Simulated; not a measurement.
# C₂H₆BCl: one molecule under many settings

Aim: run C₂H₆BCl under a spread of inputs, and see what each costs and gives.

Program: an electronic-structure code, Gaussian basis. Level of theory: the settings change from run to run. These are calculated values, not measurements.

## Step 1: The geometry

An earlier PBE0-D4 in a triple-zeta def2 set relaxation fixed the geometry.

SMILES `CB(C)Cl`, 10 atoms, charge 0, spin multiplicity 1.

Atoms are counted from 1 here; the program's logs count them from 0.

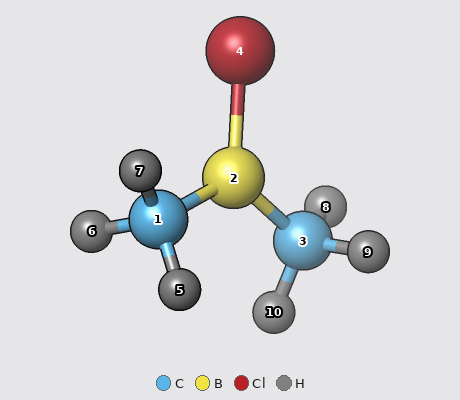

The geometry (carbon blue, boron yellow, chlorine red, hydrogen grey); atoms are numbered from 1 in the order of the file.

## Step 2: PBE/ANO-RCC-VTZP

Options: D4 dispersion, the search for lower states set to light.

Contents of in.yaml:

```yaml
crystal:
  periodic: [false, false, false]
  atoms:
    - {symbol: C, position_ang: [-0.252210, 1.087469, -0.819171]}
    - {symbol: B, position_ang: [-0.370113, -0.324232, -0.171722]}
    - {symbol: C, position_ang: [0.569388, -0.844559, 0.956349]}
    - {symbol: Cl, position_ang: [-1.649734, -1.402011, -0.752568]}
    - {symbol: H, position_ang: [0.764161, 1.486384, -0.772971]}
    - {symbol: H, position_ang: [-0.876325, 1.767671, -0.222265]}
    - {symbol: H, position_ang: [-0.625010, 1.138165, -1.842877]}
    - {symbol: H, position_ang: [0.114052, -1.597228, 1.601116]}
    - {symbol: H, position_ang: [1.425604, -1.327130, 0.463702]}
    - {symbol: H, position_ang: [0.983386, -0.035528, 1.563307]}
basis:
  gaussian: {orbitals: ANO-RCC-VTZP}
hamiltonian: {xc: {name: PBE}, dispersion: d4}
scf: {lower_state_search: light}
```

Started as:

```bash
> dft run in.yaml --threads 4 --pin off --events-out ev --progress --plain --max-ram 10444MiB
```

Log:

```text
Functional definition: PBE
  name "PBE"
  cite "Perdew, Burke & Ernzerhof, Phys. Rev. Lett. 77, 3865 (1996) doi:10.1103/PhysRevLett.77.3865"
  parent pbe
  parameter kappa = 0.804
  parameter beta = 0.06672455060314922
  exchange = pbe_x(kappa = kappa, mu = beta*pi^2/3)
  correlation = pbe_c(beta = beta)
1377 factors; their error is unknown
mean field evaluation 1: about -15389.0439 eV, gradient 8.2e1 eV
mean field evaluation 2: about -15362.3162 eV, gradient 1.2e2 eV
mean field evaluation 4: about -15404.1987 eV, gradient 1.3e1 eV
mean field evaluation 8: about -15404.5829 eV, gradient 2.3e-1 eV
mean field evaluation 16: about -15404.5830 eV, gradient 3.2e-5 eV
mean field -15404.58296645 eV, -566.1079824155 hartree, gradient 3.2e-5 eV, S^2 0.000000; 0 other end points of the search recorded, 0 dependent functions left out
reference -15404.58302753 eV, -566.1079846603 hartree; 20, 20 occupied and 188, 188 virtual orbitals, 1377 factors
Total energy: -15404.75953165 eV, -566.1144710670 hartree
Relativity: scalar
```

Run time: 2.6 s. Hardware: 4 threads of Arm Neoverse V1, shared host; peak memory 0.33 GiB.

## Step 3: PBEsol/cc-pVTZ-DK

Set apart from the defaults: atoms shaken by 0.03 Å, the search for lower states set to full.

Contents of in.yaml:

```yaml
crystal:
  periodic: [false, false, false]
  atoms:
    - {symbol: C, position_ang: [-0.280358, 1.074599, -0.799918]}
    - {symbol: B, position_ang: [-0.344566, -0.337267, -0.195124]}
    - {symbol: C, position_ang: [0.577933, -0.881103, 0.959626]}
    - {symbol: Cl, position_ang: [-1.692649, -1.399012, -0.799253]}
    - {symbol: H, position_ang: [0.775838, 1.496252, -0.753192]}
    - {symbol: H, position_ang: [-0.889275, 1.723207, -0.218282]}
    - {symbol: H, position_ang: [-0.611704, 1.139367, -1.855238]}
    - {symbol: H, position_ang: [0.141780, -1.624683, 1.590664]}
    - {symbol: H, position_ang: [1.390815, -1.340453, 0.464017]}
    - {symbol: H, position_ang: [1.004867, -0.053815, 1.581169]}
basis:
  gaussian: {orbitals: cc-pVTZ-DK}
hamiltonian: {xc: {name: PBEsol}}
scf: {lower_state_search: full}
output: {forces: true}
```

Launched as before.

Log (excerpt; [...] marks lines left out):

```text
Functional definition: PBEsol
  name "PBEsol"
  cite "Perdew et al., Phys. Rev. Lett. 100, 136406 (2008) doi:10.1103/PhysRevLett.100.136406"
  cite "Perdew, Burke & Ernzerhof, Phys. Rev. Lett. 77, 3865 (1996) doi:10.1103/PhysRevLett.77.3865"
  parent pbesol
[...]
1181 factors; their error is unknown
[...]
mean field -15371.93955057 eV, -564.9083590084 hartree, gradient 2.8e-5 eV, S^2 0.000000; 0 other end points of the search recorded, 0 dependent functions left out
[...]
reference -15371.93958796 eV, -564.9083603828 hartree; 20, 20 occupied and 188, 188 virtual orbitals, 1181 factors
Total energy: -15371.93958796 eV, -564.9083603828 hartree
Relativity: scalar
Atom 0 at    -0.280358     1.074599    -0.799918 Å, force     2.087102    -0.211294    -1.337827 eV/Å
Atom 1 at    -0.344566    -0.337267    -0.195124 Å, force    -0.722933    -0.727961     0.499521 eV/Å
Atom 2 at     0.577933    -0.881103     0.959626 Å, force    -0.900032     1.921932    -0.040454 eV/Å
Atom 3 at    -1.692649    -1.399012    -0.799253 Å, force     0.601621     0.271605     0.236910 eV/Å
Atom 4 at     0.775838     1.496252    -0.753192 Å, force    -0.886684    -0.287345     0.052259 eV/Å
Atom 5 at    -0.889275     1.723207    -0.218282 Å, force    -0.879508     0.926280     0.795958 eV/Å
Atom 6 at    -0.611704     1.139367    -1.855238 Å, force    -0.077524    -0.029584     0.272636 eV/Å
Atom 7 at     0.141780    -1.624683     1.590664 Å, force    -0.543127    -0.715674     0.585822 eV/Å
Atom 8 at     1.390815    -1.340453     0.464017 Å, force     1.509401    -0.779619    -0.746764 eV/Å
Atom 9 at     1.004867    -0.053815     1.581169 Å, force    -0.188317    -0.368341    -0.318062 eV/Å
Dipole moment:     0.274494     0.221656     0.113572 e Å
```

It took 1.9 s on 4 threads of Arm Neoverse V1, shared host.

Largest force 2.488 eV/Å, dipole 1.78 D.

## Step 4: SVWN5/pcseg-2

Options: unrestricted orbitals, coordinates scaled by 1.12, a point charge of 2.00 e beside it.

Contents of in.yaml:

```yaml
crystal:
  periodic: [false, false, false]
  atoms:
    - {symbol: C, position_ang: [-0.282475, 1.217965, -0.917472]}
    - {symbol: B, position_ang: [-0.414527, -0.363140, -0.192328]}
    - {symbol: C, position_ang: [0.637715, -0.945906, 1.071111]}
    - {symbol: Cl, position_ang: [-1.847702, -1.570253, -0.842876]}
    - {symbol: H, position_ang: [0.855860, 1.664750, -0.865728]}
    - {symbol: H, position_ang: [-0.981484, 1.979791, -0.248937]}
    - {symbol: H, position_ang: [-0.700011, 1.274745, -2.064022]}
    - {symbol: H, position_ang: [0.127738, -1.788895, 1.793250]}
    - {symbol: H, position_ang: [1.596677, -1.486386, 0.519347]}
    - {symbol: H, position_ang: [1.101392, -0.039791, 1.750904]}
basis:
  gaussian: {orbitals: pcseg-2, point_charges: [{charge: 2.00, position_ang: [5.945, 0.873, 0.772]}]}
magnetization: {spin_polarized: true, initial_magnetization: 0}
hamiltonian: {xc: {name: SVWN5}}
```

The command is unchanged.

Log:

```text
Functional definition: SVWN5
  name "SVWN5"
  cite "Dirac, Proc. Camb. Phil. Soc. 26, 376 (1930) doi:10.1017/S0305004100016108"
  cite "Slater, Phys. Rev. 81, 385 (1951) doi:10.1103/PhysRev.81.385"
  cite "Vosko, Wilk & Nusair, Can. J. Phys. 58, 1200 (1980) doi:10.1139/p80-159"
  exchange = slater_x
  correlation = vwn5_c
1080 factors; their error is unknown
mean field evaluation 1: about -15287.7926 eV, gradient 5.6e1 eV
mean field evaluation 2: about -15254.2062 eV, gradient 8.5e1 eV
mean field evaluation 4: about -15302.2400 eV, gradient 1.2e1 eV
mean field evaluation 8: about -15303.0052 eV, gradient 1.2e-1 eV
mean field evaluation 16: about -15302.9474 eV, gradient 4.8e-4 eV
mean field -15302.94742562 eV, -562.3729451812 hartree, gradient 1.2e-5 eV, S^2 0.000000; 0 other end points of the search recorded, 0 dependent functions left out
reference -15302.94747512 eV, -562.3729470003 hartree; 20, 20 occupied and 188, 188 virtual orbitals, 1080 factors
Total energy: -15302.94747512 eV, -562.3729470003 hartree
```

Wall time 1.2 s (4 threads of Arm Neoverse V1, shared host); peak memory 0.25 GiB.

⟨S²⟩ 0.000.

## Step 5: SPW92/def2-TZVPD

Set apart from the defaults: charge +1, multiplicity 2, high accuracy.

Contents of in.yaml:

```yaml
crystal:
  periodic: [false, false, false]
  atoms:
    - {symbol: C, position_ang: [-0.252210, 1.087469, -0.819171]}
    - {symbol: B, position_ang: [-0.370113, -0.324232, -0.171722]}
    - {symbol: C, position_ang: [0.569388, -0.844559, 0.956349]}
    - {symbol: Cl, position_ang: [-1.649734, -1.402011, -0.752568]}
    - {symbol: H, position_ang: [0.764161, 1.486384, -0.772971]}
    - {symbol: H, position_ang: [-0.876325, 1.767671, -0.222265]}
    - {symbol: H, position_ang: [-0.625010, 1.138165, -1.842877]}
    - {symbol: H, position_ang: [0.114052, -1.597228, 1.601116]}
    - {symbol: H, position_ang: [1.425604, -1.327130, 0.463702]}
    - {symbol: H, position_ang: [0.983386, -0.035528, 1.563307]}
basis:
  gaussian: {orbitals: def2-TZVPD}
total_charge: 1
magnetization: {spin_polarized: true, initial_magnetization: 1}
hamiltonian: {xc: {name: SPW92}}
accuracy: high
output: {forces: true}
```

Launched as before.

Log (excerpt; [...] marks lines left out):

```text
Functional definition: SPW92
  name "SPW92"
  cite "Dirac, Proc. Camb. Phil. Soc. 26, 376 (1930) doi:10.1017/S0305004100016108"
  cite "Slater, Phys. Rev. 81, 385 (1951) doi:10.1103/PhysRev.81.385"
  cite "Perdew & Wang, Phys. Rev. B 45, 13244 (1992) doi:10.1103/PhysRevB.45.13244"
[...]
3430 factors; integrals over basis functions are off by at most 4.1e-9 eV
[...]
mean field -15294.44261966 eV, -562.0603993270 hartree, gradient 2.4e-8 eV, S^2 0.751033; 4 other end points of the search recorded, 0 dependent functions left out
[...]
reference -15294.44262585 eV, -562.0603995544 hartree; 20, 19 occupied and 191, 192 virtual orbitals, 3430 factors
Total energy: -15294.44262585 eV, -562.0603995544 hartree
Atom 0 at    -0.252210     1.087469    -0.819171 Å, force     0.304638     0.707974    -0.236010 eV/Å
Atom 1 at    -0.370113    -0.324232    -0.171722 Å, force    -1.445740    -1.215308    -0.655505 eV/Å
Atom 2 at     0.569388    -0.844559     0.956349 Å, force     0.525687    -0.013513     0.611849 eV/Å
Atom 3 at    -1.649734    -1.402011    -0.752568 Å, force     0.963360     0.810505     0.437112 eV/Å
Atom 4 at     0.764161     1.486384    -0.772971 Å, force     0.389566    -0.144378     0.150672 eV/Å
Atom 5 at    -0.876325     1.767671    -0.222265 Å, force    -0.313465     0.001700     0.442331 eV/Å
Atom 6 at    -0.625010     1.138165    -1.842877 Å, force    -0.159306    -0.282687    -0.352407 eV/Å
Atom 7 at     0.114052    -1.597228     1.601116 Å, force    -0.421297    -0.207700     0.085951 eV/Å
Atom 8 at     1.425604    -1.327130     0.463702 Å, force     0.196612    -0.096921    -0.493914 eV/Å
Atom 9 at     0.983386    -0.035528     1.563307 Å, force    -0.040054     0.440328     0.009922 eV/Å
Dipole moment:     0.284045     0.239249     0.128883 e Å
```

Run time: 13 s. Hardware: 4 threads of Arm Neoverse V1, shared host; peak memory 1.2 GiB.

Largest force 1.999 eV/Å, ⟨S²⟩ 0.751.

## Step 6: B2GP-PLYP/def2-TZVPP

This run has coordinates scaled by 1.12, density fitting with cc-pVTZ-jkfit.

Contents of in.yaml:

```yaml
crystal:
  periodic: [false, false, false]
  atoms:
    - {symbol: C, position_ang: [-0.282475, 1.217965, -0.917472]}
    - {symbol: B, position_ang: [-0.414527, -0.363140, -0.192328]}
    - {symbol: C, position_ang: [0.637715, -0.945906, 1.071111]}
    - {symbol: Cl, position_ang: [-1.847702, -1.570253, -0.842876]}
    - {symbol: H, position_ang: [0.855860, 1.664750, -0.865728]}
    - {symbol: H, position_ang: [-0.981484, 1.979791, -0.248937]}
    - {symbol: H, position_ang: [-0.700011, 1.274745, -2.064022]}
    - {symbol: H, position_ang: [0.127738, -1.788895, 1.793250]}
    - {symbol: H, position_ang: [1.596677, -1.486386, 0.519347]}
    - {symbol: H, position_ang: [1.101392, -0.039791, 1.750904]}
basis:
  gaussian: {orbitals: def2-TZVPP, fitting: {mean_field: cc-pVTZ-jkfit}}
hamiltonian: {xc: {name: B2GP-PLYP}}
output: {forces: true}
```

Same command.

Log (excerpt; [...] marks lines left out):

```text
Functional definition: B2GP-PLYP
  name "B2GP-PLYP"
  cite "Karton, Tarnopolsky, Lamère, Schatz & Martin, J. Phys. Chem. A 112, 12868 (2008) doi:10.1021/jp801805p"
  cite "Becke, Phys. Rev. A 38, 3098 (1988) doi:10.1103/PhysRevA.38.3098"
  cite "Lee, Yang & Parr, Phys. Rev. B 37, 785 (1988) doi:10.1103/PhysRevB.37.785"
[...]
538 factors; integrals over basis functions are off by at most 1.4e0 eV
[...]
mean field -15355.78646183 eV, -564.3147439463 hartree, gradient 1.3e-6 eV, S^2 0.000000; 0 other end points of the search recorded, 0 dependent functions left out
8 core orbitals not correlated: weight in the atoms' cores, before any rotation towards them, 1.000 or more for the frozen orbitals, at most 0.000 for the correlated occupied ones
reference -15355.78660084 eV, -564.3147490550 hartree; 12, 12 occupied and 199, 199 virtual orbitals, 538 factors
[...]
Atom 0 at    -0.282475     1.217965    -0.917472 Å, force    -0.298301     0.392519     0.138742 eV/Å
Atom 1 at    -0.414527    -0.363140    -0.192328 Å, force     0.231916     0.198588     0.109275 eV/Å
Atom 2 at     0.637715    -0.945906     1.071111 Å, force     0.402865    -0.305843    -0.095891 eV/Å
Atom 3 at    -1.847702    -1.570253    -0.842876 Å, force     2.257361     1.900974     1.024137 eV/Å
Atom 4 at     0.855860     1.664750    -0.865728 Å, force    -3.008526    -1.288314    -0.127167 eV/Å
Atom 5 at    -0.981484     1.979791    -0.248937 Å, force     1.794586    -2.005477    -1.711001 eV/Å
Atom 6 at    -0.700011     1.274745    -2.064022 Å, force     1.135536    -0.235036     3.092113 eV/Å
Atom 7 at     0.127738    -1.788895     1.793250 Å, force     1.303934     2.303622    -1.976769 eV/Å
Atom 8 at     1.596677    -1.486386     0.519347 Å, force    -2.503567     1.402016     1.393296 eV/Å
Atom 9 at     1.101392    -0.039791     1.750904 Å, force    -1.315804    -2.363049    -1.846735 eV/Å
Dipole moment:     0.316289     0.266462     0.143535 e Å
```

It took 6 s on 4 threads of Arm Neoverse V1, shared host; peak memory 0.56 GiB.

Largest force 3.304 eV/Å, dipole 2.10 D.

(Continued in part 2 of 2.)
